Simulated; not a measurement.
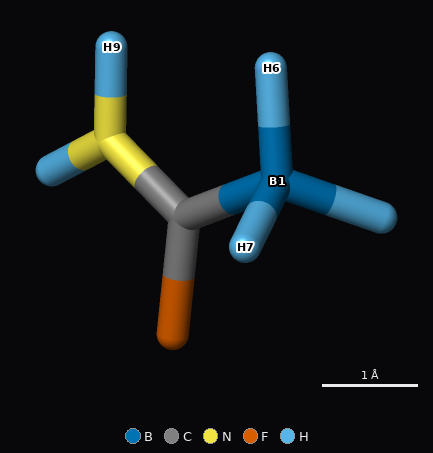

**Figure 1.** The input geometry (stick view, seen at a tilt; atoms are numbered from 1 in the order of the input). Bond lengths as drawn: B–C 1.55 Å, B–H 1.21 to 1.22 Å, C–F 1.32 Å, C–N 1.31 Å and H–N 1.01 Å.

## Molecular dynamics, with input and output: CH5BFN (part 1 of 2)

System: CH5BFN.
Method: RKS PBE-d3bjatm/6-31G*.

The geometry comes from this level: PBE0-D4/def2-TZVP. Figures and captions count atoms from 1; the log counts them from 0 in places.

## The input
```yaml
crystal:
  periodic: [false, false, false]
  atoms:
    - {symbol: B, position_ang: [-0.136864, 1.057865, -0.508429]}
    - {symbol: C, position_ang: [0.128713, -0.438495, -0.219877]}
    - {symbol: N, position_ang: [0.086460, -1.036325, 0.940331]}
    - {symbol: F, position_ang: [0.440065, -1.286699, -1.175421]}
    - {symbol: H, position_ang: [-1.033288, 1.073754, -1.331110]}
    - {symbol: H, position_ang: [-0.405447, 1.619434, 0.531603]}
    - {symbol: H, position_ang: [0.877293, 1.463538, -1.045587]}
    - {symbol: H, position_ang: [0.275361, -2.022117, 1.046418]}
    - {symbol: H, position_ang: [-0.143695, -0.477054, 1.744871]}
basis:
  gaussian: {orbitals: "6-31G*"}
hamiltonian: {xc: {name: PBE}, dispersion: d3bjatm}
md: {timestep: 0.5 fs, n_steps: 20, ensemble: nvt_nose_hoover, temperature: 700, initial_velocities: maxwell_boltzmann, seed: 287}
```

Run on 2 threads of Arm Neoverse V1, 23 GiB of memory available, shared host.

Launch command:
```bash
dft run in.yaml --threads 2 --pin off --events-out ev --progress --plain --max-ram 4352MiB
```

## The program's output
```
Functional definition: PBE
  name "PBE"
  cite "Perdew, Burke & Ernzerhof, Phys. Rev. Lett. 77, 3865 (1996) doi:10.1103/PhysRevLett.77.3865"
  parent pbe
  parameter kappa = 0.804
  parameter beta = 0.06672455060314922
  exchange = pbe_x(kappa = kappa, mu = beta*pi^2/3)
  correlation = pbe_c(beta = beta)
840 factors; their error is unknown
mean field evaluation 1: about -5987.3733 eV, gradient 5.2e1 eV
mean field evaluation 2: about -5981.6737 eV, gradient 7.2e1 eV
mean field evaluation 4: about -5993.6891 eV, gradient 2.9e0 eV
mean field evaluation 8: about -5993.6529 eV, gradient 3.0e-1 eV
mean field evaluation 16: about -5993.6531 eV, gradient 2.1e-5 eV
mean field -5993.65305015 eV, -220.2626869492 hartree, gradient 2.1e-5 eV, S^2 0.000000; 0 other end points of the search recorded, 0 dependent functions left out
the calculation of the forces begins
reference -5993.65307399 eV, -220.2626878252 hartree; 16, 16 occupied and 54, 54 virtual orbitals, 840 factors
md step     0: t =     0.00 fs  T =   700.0 K  F+E_penalty+E_count = -5993.78608963 eV  E_kin = 0.633374 eV  conserved = -5993.15271564 eV  (27 SCF iters)
these checks for a lower state are left out or cut short: starts, cluster_reference, orbital_swaps, neighbouring_geometries, increment
840 factors; their error is unknown
mean field -5993.64736128 eV, -220.2624778868 hartree, gradient 2.1e-5 eV, S^2 0.000000; 0 other end points of the search recorded, 0 dependent functions left out
[... from here on the field's lines of each further geometry are left out, up to the last ...]
md step     1: t =     0.50 fs  T =   693.9 K  F+E_penalty+E_count = -5993.78021615 eV  E_kin = 0.627839 eV  conserved = -5993.15237724 eV  (30 SCF iters)
md step     2: t =     1.00 fs  T =   662.8 K  F+E_penalty+E_count = -5993.75131877 eV  E_kin = 0.599677 eV  conserved = -5993.15164247 eV  (30 SCF iters)
md step     3: t =     1.50 fs  T =   618.6 K  F+E_penalty+E_count = -5993.71057413 eV  E_kin = 0.559706 eV  conserved = -5993.15087037 eV  (31 SCF iters)
md step     4: t =     2.00 fs  T =   573.9 K  F+E_penalty+E_count = -5993.66969535 eV  E_kin = 0.519265 eV  conserved = -5993.15043797 eV  (31 SCF iters)
md step     5: t =     2.50 fs  T =   535.9 K  F+E_penalty+E_count = -5993.63531376 eV  E_kin = 0.484865 eV  conserved = -5993.15046570 eV  (31 SCF iters)
md step     6: t =     3.00 fs  T =   504.4 K  F+E_penalty+E_count = -5993.60712694 eV  E_kin = 0.456402 eV  conserved = -5993.15075558 eV  (32 SCF iters)
md step     7: t =     3.50 fs  T =   475.0 K  F+E_penalty+E_count = -5993.58071034 eV  E_kin = 0.429757 eV  conserved = -5993.15100350 eV  (32 SCF iters)
md step     8: t =     4.00 fs  T =   443.3 K  F+E_penalty+E_count = -5993.55203046 eV  E_kin = 0.401070 eV  conserved = -5993.15103487 eV  (31 SCF iters)
md step     9: t =     4.50 fs  T =   408.3 K  F+E_penalty+E_count = -5993.52022059 eV  E_kin = 0.369466 eV  conserved = -5993.15086005 eV  (32 SCF iters)
md step    10: t =     5.00 fs  T =   372.7 K  F+E_penalty+E_count = -5993.48763648 eV  E_kin = 0.337190 eV  conserved = -5993.15058643 eV  (32 SCF iters)
md step    11: t =     5.50 fs  T =   340.6 K  F+E_penalty+E_count = -5993.45832080 eV  E_kin = 0.308173 eV  conserved = -5993.15032674 eV  (32 SCF iters)
md step    12: t =     6.00 fs  T =   316.5 K  F+E_penalty+E_count = -5993.43626562 eV  E_kin = 0.286332 eV  conserved = -5993.15015724 eV  (31 SCF iters)
md step    13: t =     6.50 fs  T =   303.2 K  F+E_penalty+E_count = -5993.42414959 eV  E_kin = 0.274299 eV  conserved = -5993.15012343 eV  (32 SCF iters)
md step    14: t =     7.00 fs  T =   301.3 K  F+E_penalty+E_count = -5993.42255273 eV  E_kin = 0.272628 eV  conserved = -5993.15025275 eV  (31 SCF iters)
md step    15: t =     7.50 fs  T =   308.7 K  F+E_penalty+E_count = -5993.42949475 eV  E_kin = 0.279334 eV  conserved = -5993.15055299 eV  (32 SCF iters)
md step    16: t =     8.00 fs  T =   320.3 K  F+E_penalty+E_count = -5993.44035863 eV  E_kin = 0.289839 eV  conserved = -5993.15098586 eV  (31 SCF iters)
md step    17: t =     8.50 fs  T =   329.0 K  F+E_penalty+E_count = -5993.44857219 eV  E_kin = 0.297684 eV  conserved = -5993.15143950 eV  (29 SCF iters)
md step    18: t =     9.00 fs  T =   327.5 K  F+E_penalty+E_count = -5993.44743171 eV  E_kin = 0.296349 eV  conserved = -5993.15172733 eV  (30 SCF iters)
md step    19: t =     9.50 fs  T =   311.8 K  F+E_penalty+E_count = -5993.43299181 eV  E_kin = 0.282084 eV  conserved = -5993.15165101 eV  (31 SCF iters)
the calculation of the forces begins
reference -5993.27675727 eV, -220.2488584406 hartree; 16, 16 occupied and 54, 54 virtual orbitals, 840 factors
840 factors; their error is unknown
mean field evaluation 192: about -5993.2767 eV, gradient 2.8e-3 eV
mean field -5993.27673324 eV, -220.2488575579 hartree, gradient 2.4e-5 eV, S^2 0.000000; 1 other end points of the search recorded, 0 dependent functions left out
the calculation of the forces begins
reference -5993.27675727 eV, -220.2488584406 hartree; 16, 16 occupied and 54, 54 virtual orbitals, 840 factors
md step    20: t =    10.00 fs  T =   283.7 K  F+E_penalty+E_count = -5993.40700584 eV  E_kin = 0.256722 eV  conserved = -5993.15112690 eV  (28 SCF iters)
```

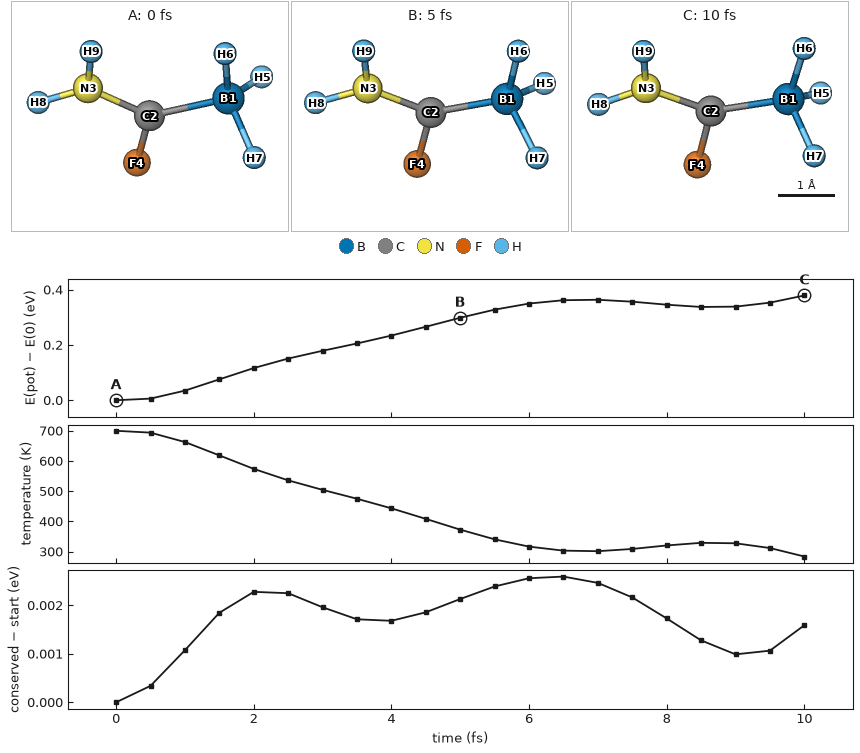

**Figure 2.** Frames of the molecular dynamics (ball-and-stick, seen at a tilt) above the curves, on which the letters mark them. The trajectory kept here has 21 frames over 10 fs. The temperature starts at 700 K, ranges from 284 to 700 K and averages 320 K over the second half. The potential energy ends 0.379 eV above its first value. The conserved quantity stays within 0.0026 eV. After an unweighted best fit of the last frame on the first, the root-mean-square displacement is 0.16 Å, and H6 has moved furthest (0.31 Å).

```
Total energy: -5993.40702986 eV, -220.2536458703 hartree
Atom 0 at    -0.114276     1.064878    -0.492811 Å, force    -0.788998     0.707262     0.447362 eV/Å
Atom 1 at     0.042518    -0.417567    -0.205520 Å, force     2.194761    -1.308924     0.596953 eV/Å
Atom 2 at     0.116011    -1.045761     0.992916 Å, force    -0.546606     0.855450    -1.467691 eV/Å
Atom 3 at     0.450664    -1.304155    -1.224551 Å, force    -1.007756     1.277728     1.774984 eV/Å
Atom 4 at    -0.781043     1.013070    -1.456916 Å, force    -0.937099     0.193642    -1.192947 eV/Å
Atom 5 at    -0.584480     1.859353     0.329112 Å, force     0.177219    -0.736577     0.137193 eV/Å
Atom 6 at     0.888139     1.510591    -0.967198 Å, force     0.789996    -0.120691    -0.188301 eV/Å
Atom 7 at     0.310264    -2.022942     1.030706 Å, force     0.209090    -1.144524     0.093365 eV/Å
Atom 8 at    -0.088218    -0.566967     1.867203 Å, force    -0.090606     0.276633    -0.200919 eV/Å
Dipole moment:     0.061040    -0.834584     0.726050 e Å
```

## Trajectory as extended XYZ (Å, eV, eV/Å), 21 frames, from step=0 to step=20
```
9
Properties=species:S:1:pos:R:3:forces:R:3 step=0 time_fs=0.0 energy=-5993.78609 temperature=700.0
B    -0.1369    1.0579   -0.5084    0.0038  -0.0885   0.1038
C     0.1287   -0.4385   -0.2199   -0.1567   1.0406  -0.4057
N     0.0865   -1.0363    0.9403   -0.0319  -0.2801   0.6209
F     0.4401   -1.2867   -1.1754    0.2526  -0.6857  -0.7788
H    -1.0333    1.0738   -1.3311   -0.1405   0.0592  -0.1604
H    -0.4054    1.6194    0.5316   -0.0512   0.1355   0.1594
H     0.8773    1.4635   -1.0456    0.1446   0.1179  -0.1181
H     0.2754   -2.0221    1.0464    0.0974  -0.5540   0.1222
H    -0.1437   -0.4771    1.7449   -0.1181   0.2552   0.4567
9
Properties=species:S:1:pos:R:3:forces:R:3 step=1 time_fs=0.5 energy=-5993.78022 temperature=693.9
B    -0.1340    1.0559   -0.5044   -0.2107   0.0706  -0.4368
C     0.1225   -0.4365   -0.2183    0.0424   0.8348  -0.5226
N     0.0885   -1.0366    0.9413   -0.2458   0.4301   0.8419
F     0.4410   -1.2881   -1.1785    0.1450  -0.4871  -0.5451
H    -1.0359    1.0698   -1.3531    0.1613   0.0469   0.1199
H    -0.4134    1.6367    0.5138   -0.0868   0.1397   0.3005
H     0.8828    1.4743   -1.0436    0.0257   0.0094  -0.0602
H     0.2741   -2.0082    1.0503    0.2364  -1.2329   0.1210
H    -0.1404   -0.4875    1.7603   -0.0674   0.1885   0.1813
9
Properties=species:S:1:pos:R:3:forces:R:3 step=2 time_fs=1.0 energy=-5993.75132 temperature=662.8
B    -0.1311    1.0539   -0.5005   -0.3853   0.2463  -0.9198
C     0.1162   -0.4344   -0.2168    0.2379   0.6105  -0.6128
N     0.0904   -1.0368    0.9425   -0.4415   1.0572   1.0692
F     0.4421   -1.2895   -1.1816    0.0393  -0.2932  -0.3193
H    -1.0381    1.0661   -1.3749    0.4178   0.0358   0.3696
H    -0.4216    1.6543    0.4967   -0.1177   0.1348   0.4151
H     0.8884    1.4851   -1.0418   -0.0907  -0.0986  -0.0035
H     0.2733   -1.9973    1.0545    0.3546  -1.8094   0.1119
H    -0.1373   -0.4974    1.7761   -0.0143   0.1167  -0.1104
9
Properties=species:S:1:pos:R:3:forces:R:3 step=3 time_fs=1.5 energy=-5993.71057 temperature=618.6
B    -0.1284    1.0519   -0.4968   -0.5256   0.4392  -1.3272
C     0.1100   -0.4322   -0.2154    0.4283   0.3712  -0.6759
N     0.0923   -1.0368    0.9439   -0.5891   1.4692   1.2848
F     0.4431   -1.2910   -1.1848   -0.0636  -0.1065  -0.1037
H    -1.0392    1.0624   -1.3957    0.6245   0.0261   0.5812
H    -0.4301    1.6722    0.4806   -0.1404   0.1149   0.4958
H     0.8938    1.4956   -1.0400   -0.1975  -0.2024   0.0491
H     0.2734   -1.9907    1.0590    0.4301  -2.1688   0.0827
H    -0.1342   -0.5071    1.7917    0.0334   0.0569  -0.3870
9
Properties=species:S:1:pos:R:3:forces:R:3 step=4 time_fs=2.0 energy=-5993.66969 temperature=573.9
B    -0.1257    1.0501   -0.4933   -0.6406   0.6489  -1.6504
C     0.1039   -0.4299   -0.2141    0.6124   0.1217  -0.7121
N     0.0941   -1.0365    0.9454   -0.6671   1.5723   1.4746
F     0.4441   -1.2924   -1.1880   -0.1628   0.0710   0.1004
H    -1.0389    1.0587   -1.4152    0.7824   0.0183   0.7529
H    -0.4389    1.6903    0.4657   -0.1519   0.0755   0.5387
H     0.8987    1.5057   -1.0381   -0.2896  -0.2986   0.0953
H     0.2746   -1.9893    1.0636    0.4474  -2.2297   0.0238
H    -0.1311   -0.5166    1.8063    0.0698   0.0206  -0.6233
9
Properties=species:S:1:pos:R:3:forces:R:3 step=5 time_fs=2.5 energy=-5993.63531 temperature=535.9
B    -0.1232    1.0484   -0.4903   -0.7398   0.8723  -1.8887
C     0.0979   -0.4275   -0.2130    0.7892  -0.1333  -0.7223
N     0.0958   -1.0360    0.9472   -0.6696   1.3466   1.6237
F     0.4450   -1.2939   -1.1912   -0.2575   0.2378   0.2920
H    -1.0368    1.0551   -1.4329    0.8959   0.0127   0.8861
H    -0.4480    1.7087    0.4521   -0.1504   0.0140   0.5440
H     0.9029    1.5150   -1.0360   -0.3633  -0.3847   0.1337
H     0.2768   -1.9933    1.0683    0.4041  -1.9791  -0.0666
H    -0.1278   -0.5261    1.8195    0.0914   0.0137  -0.8019
9
Properties=species:S:1:pos:R:3:forces:R:3 step=6 time_fs=3.0 energy=-5993.60713 temperature=504.4
B    -0.1209    1.0469   -0.4877   -0.8308   1.1034  -2.0475
C     0.0921   -0.4252   -0.2121    0.9580  -0.3887  -0.7071
N     0.0974   -1.0352    0.9493   -0.6066   0.8515   1.7135
F     0.4460   -1.2953   -1.1943   -0.3475   0.3931   0.4708
H    -1.0324    1.0515   -1.4484    0.9700   0.0095   0.9836
H    -0.4576    1.7271    0.4398   -0.1355  -0.0691   0.5157
H     0.9062    1.5235   -1.0335   -0.4163  -0.4586   0.1632
H     0.2799   -2.0019    1.0729    0.3119  -1.4787  -0.1799
H    -0.1242   -0.5356    1.8307    0.0968   0.0377  -0.9122
```

Cost: the run behind this (9 atoms in its input) took 23 s of wall time on 2 threads of Arm Neoverse V1. The machine was shared, and the program was a development build.
